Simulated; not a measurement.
**W: varying the input**

Aim: change settings of a sound input for W at random, sound and unsound, see how each run ends, and step back from each failure until it runs.

Computed with an electronic-structure code (DFT PBE, scalar-relativistic, plane waves, PAW for the reference; the trials change it, as their inputs show, unless a step's input says otherwise).

5 further runs of the same task are left out: 1 that didn't finish, 4 set aside as unsound or not needed.

**1. The structure to begin with**

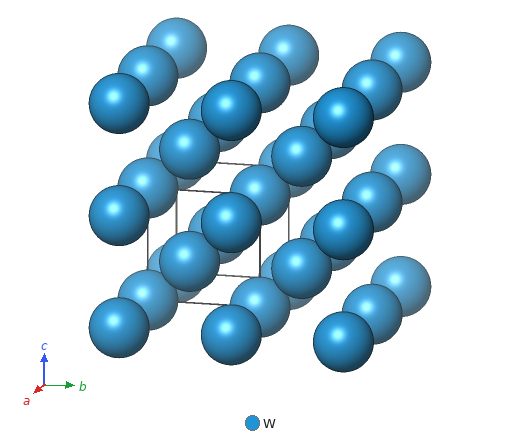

The starting structure, seen slightly off an axis (tungsten blue). 2×2×2 cells are drawn. Atoms on the faces are drawn again on the opposite ones. The cell drawn here is the conventional one.

Coordinates:

```cif
data_structure
_symmetry_space_group_name_H-M 'P 1'
_symmetry_Int_Tables_number 1
_cell_length_a 2.7456
_cell_length_b 2.7456
_cell_length_c 2.7456
_cell_angle_alpha 109.471
_cell_angle_beta 109.471
_cell_angle_gamma 109.471
_cell_volume 15.93
loop_
_atom_site_label
_atom_site_type_symbol
_atom_site_fract_x
_atom_site_fract_y
_atom_site_fract_z
_atom_site_occupancy
W1 W 0.00000 0.00000 0.00000 1
```

The structure comes from the Materials Project (structure only); it is used as listed.

**2. The reference input**

Contents of input.yaml:

```yaml
crystal:
  lattice:
    - [-1.5851577801, 1.5851577801, 1.5851577801]
    - [1.5851577801, -1.5851577801, 1.5851577801]
    - [1.5851577801, 1.5851577801, -1.5851577801]
  atoms:
    - { symbol: W, position: [0.0, 0.0, 0.0] }
basis:
  ecutwfc: 420
kpoints:
  mp_grid: { grid: [6, 6, 6] }
hamiltonian:
  xc: pbe
scf:
  occupations: { method: gaussian, width: 0.1 }
output:
  forces: true
  stress: true
  eigenvalues: true
```

Its results, from an earlier run: -10384.8692 eV/atom at zero smearing, pressure 2.03 GPa, largest force 0.000 eV/Å, no gap on the mesh, in 6 SCF cycles and 1.6 s.

These settings were drawn at random to show what each does; none of the numbers is a converged property of the crystal. Energies are extrapolated to zero smearing. Many trials also carry a cap on SCF cycles, which stays when other changes are undone.

**3. Trial 1**

Changes to input.yaml since step 2:

```diff
@@ -14,3 +14,5 @@
 scf:
-  occupations: { method: gaussian, width: 0.1 }
+  occupations: { method: fermi_dirac, width: 0.03 }
+  max_iter: 30
+  convergence: { dr2_threshold: "1e-11 eV" }
 output:
```

Started as:

```sh
dft run input.yaml --threads 1 --pin off --max-ram 1331MiB --backend cpu --events-out ev --progress --plain --runs-dir out
```

The log of the run (excerpt; [...] marks lines left out):

```text
Warning: RAYON_NUM_THREADS=1 ignored (pool sized by the plan → 1); use --threads N
[...]
Pseudopotentials: kind: paw
Pseudopotential: W, paw, valence charge 14, recommended cutoff 420 eV (normal), W.paw
Functional definition: PBE
[...]
Crystal: 1 atoms, lattice volume = 15.932 Å³
Basis set: ecut = 420 eV, 321 PW (Γ), exchange–correlation on 40×40×40 points (8 copies of the dense FFT grid, shifted against one another)
Bands: 11, of which v1, the nominal top of the filled ones, is band 7 counted from 1 (6 counted from 0)
Symmetry: 48 space group operations
Space group: Im-3m (ITA 229), of the structure as read, at distance tolerance 2.5e-5 Å
k-points: 16 of 216
[...]
SCF iter   1: F=—  HF=-10384.870544 eV  |F-HF|=—  |Δ(HF+E_count)|=         —  Δρ=3.87e-3  dr2=1.91e-3  ethr=1.77e-3  ⟨swp⟩=5.3  Hψ=961  notcnv=0
[...]
SCF iter   7: F=-10384.869667 eV  HF=-10384.869667 eV  |F-HF|=0.00e0  |Δ(HF+E_count)|=  1.20e-10  Δρ=1.17e-7  dr2=1.67e-12  ethr=1.00e-12  ⟨swp⟩=4.6  Hψ=815  notcnv=0
[...]
SCF converged after 7 iterations
Free energy (F): -10384.869667 eV
[...]
E sigma→0 (E₀):  -10384.869450 eV
Entropy (-TS):   -0.000435 eV (-0.435 meV/atom)
Fermi energy:    22.697176 eV
[...]
--- Forces (eV/Å), atoms counted from 1 ---
  atom   1  W      0.00000000    -0.00000000     0.00000000
[...]
--- Stress (GPa, compression-positive) ---
        2.027408      -0.000000       0.000000
        0.000000       2.027408      -0.000000
       -0.000000      -0.000000       2.027408
  P = ⅓ Tr σ = 2.0274 GPa (20.274 kbar)
--- Band table (eV; the first three rows and the last of 16) ---
  k-point 0: bands = ["-51.5624", "-15.1748", "-15.1748", "-15.1748", "12.8923", "21.2909", "21.2909", "21.2909", "24.7570", "24.7570", "36.9916"]
[...]
```

Wall time 1.1 s (1 thread of an x86-64 CPU, shared host); peak memory 0.27 GiB.

The run converges in 7 SCF iterations on 16 irreducible k-points: energy 0.22 meV per atom below the reference, pressure 2.03 GPa, no gap on the mesh.

**4. Trial 2**

Changes to input.yaml since step 2:

```diff
@@ -8,3 +8,3 @@
 basis:
-  ecutwfc: 420
+  ecutwfc: 500
 kpoints:
@@ -12,5 +12,6 @@
 hamiltonian:
-  xc: pbe
+  xc: r2scan
 scf:
   occupations: { method: gaussian, width: 0.1 }
+  max_iter: 40
 output:
```

Started as:

```sh
dft run input.yaml --threads 1 --pin off --max-ram 1331MiB --backend cpu --events-out ev --progress --plain --runs-dir out
```

The log of the run (excerpt; [...] marks lines left out):

```text
[...]
SCF converged after 6 iterations
Free energy (F): -10397.341349 eV
[...]
E sigma→0 (E₀):  -10397.341190 eV
Entropy (-TS):   -0.000319 eV (-0.319 meV/atom)
Fermi energy:    22.572693 eV
[...]
--- Forces (eV/Å), atoms counted from 1 ---
  atom   1  W     -0.00000000    -0.00000000    -0.00000000
[...]
--- Stress (GPa, compression-positive) ---
       -2.748441      -0.000000       0.000000
       -0.000000      -2.748441       0.000000
        0.000000       0.000000      -2.748441
  P = ⅓ Tr σ = -2.7484 GPa (-27.484 kbar)
--- Band table (eV; the first three rows and the last of 16) ---
  k-point 0: bands = ["-53.6334", "-16.5546", "-16.5546", "-16.5546", "12.2545", "21.0806", "21.0806", "21.0806", "24.9009", "24.9009", "37.4915"]
[...]
```

Run time: 2.5 s. Hardware: 1 thread of an x86-64 CPU, shared host; peak memory 0.33 GiB.

The run converges in 6 SCF iterations on 16 irreducible k-points: pressure -2.75 GPa, no gap on the mesh.

**5. Trial 3**

Changes to input.yaml since step 2:

```diff
@@ -10,3 +10,3 @@
 kpoints:
-  mp_grid: { grid: [6, 6, 6] }
+  mp_grid: { grid: [6, 6, 6], shift: [0.5, 0.5, 0] }
 hamiltonian:
```

Started as:

```sh
dft run input.yaml --threads 1 --pin off --max-ram 1331MiB --backend cpu --events-out ev --progress --plain --runs-dir out
```

The log of the run (excerpt; [...] marks lines left out):

```text
Warning: crystal.symmetry: narrowed to the stabiliser of the k-point mesh — unitary ops 48 → 8; excluded 40 operations that carry a point of the 6×6×6 mesh (shift [0.5, 0.5, 0]) off the mesh (the run samples exactly the mesh kpoints.mp_grid names, as under crystal.symmetry.detect: false, [...]
Warning: RAYON_NUM_THREADS=1 ignored (pool sized by the plan → 1); use --threads N
[...]
Pseudopotentials: kind: paw
Pseudopotential: W, paw, valence charge 14, recommended cutoff 420 eV (normal), W.paw
Functional definition: PBE
[...]
Crystal: 1 atoms, lattice volume = 15.932 Å³
Basis set: ecut = 420 eV, 321 PW (Γ), exchange–correlation on 40×40×40 points (8 copies of the dense FFT grid, shifted against one another)
Bands: 11, of which v1, the nominal top of the filled ones, is band 7 counted from 1 (6 counted from 0)
Symmetry: 8 space group operations
k-points: 42 of 216
[...]
SCF iter   1: F=—  HF=-10384.816379 eV  |F-HF|=—  |Δ(HF+E_count)|=         —  Δρ=3.19e-3  dr2=5.82e-4  ethr=1.77e-3  ⟨swp⟩=5.0  Hψ=2423  notcnv=0
[...]
SCF iter   6: F=-10384.816017 eV  HF=-10384.816017 eV  |F-HF|=1.26e-10  |Δ(HF+E_count)|=   2.37e-9  Δρ=1.44e-6  dr2=1.97e-10  ethr=3.19e-11  ⟨swp⟩=2.2  Hψ=1427  notcnv=0
[...]
SCF converged after 6 iterations
Free energy (F): -10384.816017 eV
[...]
E sigma→0 (E₀):  -10384.813776 eV
Entropy (-TS):   -0.004482 eV (-4.482 meV/atom)
Fermi energy:    22.381361 eV
[...]
--- Forces (eV/Å), atoms counted from 1 ---
  atom   1  W      0.00000000     0.00000000    -0.00000000
[...]
--- Stress (GPa, compression-positive) ---
        4.703458      -1.856904       0.000000
       -1.856904       4.703458       0.000000
       -0.000000       0.000000       3.120461
  P = ⅓ Tr σ = 4.1758 GPa (41.758 kbar)
--- Band table (eV; the first three rows and the last of 42) ---
  k-point 0: bands = ["-51.5959", "-15.4907", "-15.2845", "-15.2525", "13.8476", "20.8014", "20.9352", "22.2685", "24.0133", "24.8422", "37.7290"]
[...]
```

It took 1.6 s on 1 thread of an x86-64 CPU, shared host; peak memory 0.28 GiB.

The run converges in 6 SCF iterations on 42 irreducible k-points: energy 55.5 meV per atom above the reference, pressure 4.18 GPa, no gap on the mesh. It warns that the mesh lowers the symmetry.

**6. Trial 4**

Changes to input.yaml since step 2:

```diff
@@ -12,3 +12,3 @@
 hamiltonian:
-  xc: pbe
+  xc: pbesol
 scf:
```

Started as:

```sh
dft run input.yaml --threads 1 --pin off --max-ram 1331MiB --backend cpu --events-out ev --progress --plain --runs-dir out
```

The log of the run (excerpt; [...] marks lines left out):

```text
[...]
SCF converged after 6 iterations
Free energy (F): -10256.612400 eV
[...]
E sigma→0 (E₀):  -10256.611805 eV
Entropy (-TS):   -0.001191 eV (-1.191 meV/atom)
Fermi energy:    22.516616 eV
[...]
--- Forces (eV/Å), atoms counted from 1 ---
  atom   1  W      0.00000000    -0.00000000    -0.00000000
[...]
--- Stress (GPa, compression-positive) ---
       -6.688147       0.000000      -0.000000
        0.000000      -6.688147      -0.000000
        0.000000       0.000000      -6.688147
  P = ⅓ Tr σ = -6.6881 GPa (-66.881 kbar)
--- Band table (eV; the first three rows and the last of 16) ---
  k-point 0: bands = ["-51.7136", "-15.3159", "-15.3159", "-15.3159", "12.7061", "21.1131", "21.1131", "21.1131", "24.5565", "24.5565", "36.8276"]
[...]
```

Wall time 1.2 s (1 thread of an x86-64 CPU, shared host); peak memory 0.27 GiB.

The run converges in 6 SCF iterations on 16 irreducible k-points: pressure -6.69 GPa, no gap on the mesh.

**7. Trial 5**

Contents of input.yaml:

```yaml
crystal:
  lattice:
    - [-1.5253691383, 1.5542864818, 1.6170552242]
    - [1.5570760028, -1.5084011799, 1.6028767868]
    - [1.614154966, 1.5971870076, -1.5711699222]
  atoms:
    - { symbol: W, position: [0.0, 0.0, 0.0] }
total_charge: -1
basis:
  ecutwfc: 420
kpoints:
  mp_grid: { grid: [1, 3, 5] }
hamiltonian:
  xc: blyp
scf:
  occupations: { method: gaussian, width: "0.02 Ry" }
  max_iter: 300
output:
  forces: true
  stress: true
  eigenvalues: true
  polarization: {}
accuracy: low
```

Started as:

```sh
dft run input.yaml --threads 1 --pin off --max-ram 1331MiB --backend cpu --events-out ev --progress --plain --runs-dir out
```

The log of the run:

```text
Error: 2 input errors — fix all and re-run
  1. output.polarization with scf.occupations: <smearing|tetrahedron|explicit> — the Berry phase is that of a manifold of filled bands, the same in number at every k-point — a smearing, tetrahedron or explicit fill defines no such manifold; use scf.occupations.method: fixed on an insulating deck
  2. output.polarization with total_charge ≠ 0 — the dipole of a cell with a net charge moves with the choice of origin, so its polarisation is not defined as reported here; request it on a neutral cell
```

Wall time 0.07 s (1 thread, shared host); peak memory 0.05 GiB.

The program refuses the input.

**8. Trial 5, with the occupations set back**

Changes to input.yaml since step 7:

```diff
@@ -15,3 +15,3 @@
 scf:
-  occupations: { method: gaussian, width: "0.02 Ry" }
+  occupations: { method: gaussian, width: 0.1 }
   max_iter: 300
```

Started as:

```sh
dft run input.yaml --threads 1 --pin off --max-ram 1331MiB --backend cpu --events-out ev --progress --plain --runs-dir out
```

The log of the run:

```text
Error: 2 input errors — fix all and re-run
  1. output.polarization with scf.occupations: <smearing|tetrahedron|explicit> — the Berry phase is that of a manifold of filled bands, the same in number at every k-point — a smearing, tetrahedron or explicit fill defines no such manifold; use scf.occupations.method: fixed on an insulating deck
  2. output.polarization with total_charge ≠ 0 — the dipole of a cell with a net charge moves with the choice of origin, so its polarisation is not defined as reported here; request it on a neutral cell
```

Run time: 0.06 s. Hardware: 1 thread, shared host; peak memory 0.05 GiB.

The program refuses the input.

**9. Trial 5, with the outputs asked set back**

Changes to input.yaml since step 8:

```diff
@@ -21,3 +21,2 @@
   eigenvalues: true
-  polarization: {}
 accuracy: low
```

Started as:

```sh
dft run input.yaml --threads 1 --pin off --max-ram 1331MiB --backend cpu --events-out ev --progress --plain --runs-dir out
```

The log of the run (excerpt; [...] marks lines left out):

```text
[...]
SCF converged after 7 iterations
Free energy (F): -10385.591381 eV
[...]
E sigma→0 (E₀):  -10385.582565 eV
Entropy (-TS):   -0.017631 eV (-17.631 meV/atom)
Fermi energy:    24.831397 eV
[...]
--- Forces (eV/Å), atoms counted from 1 ---
  atom   1  W      0.00000000     0.00000000     0.00000000
[...]
--- Stress (GPa, compression-positive) ---
      -18.821906       9.922811      20.138445
        9.922797       8.923294     -21.202470
       20.138480     -21.202511      29.824168
  P = ⅓ Tr σ = 6.6419 GPa (66.419 kbar)
--- Band table (eV; the first three rows and the last of 8) ---
  k-point 0: bands = ["-50.4054", "-14.3568", "-14.2132", "-13.9649", "12.8560", "20.9216", "21.6504", "22.2593", "24.9264", "25.3888", "36.2174", "36.7098"]
[...]
```

Wall time 1.5 s (1 thread of an x86-64 CPU, shared host); peak memory 0.28 GiB.

The run converges in 7 SCF iterations on 8 irreducible k-points: pressure 6.64 GPa (with the neutralising background of the charged cell), no gap on the mesh.

[end of part 1 of 2]
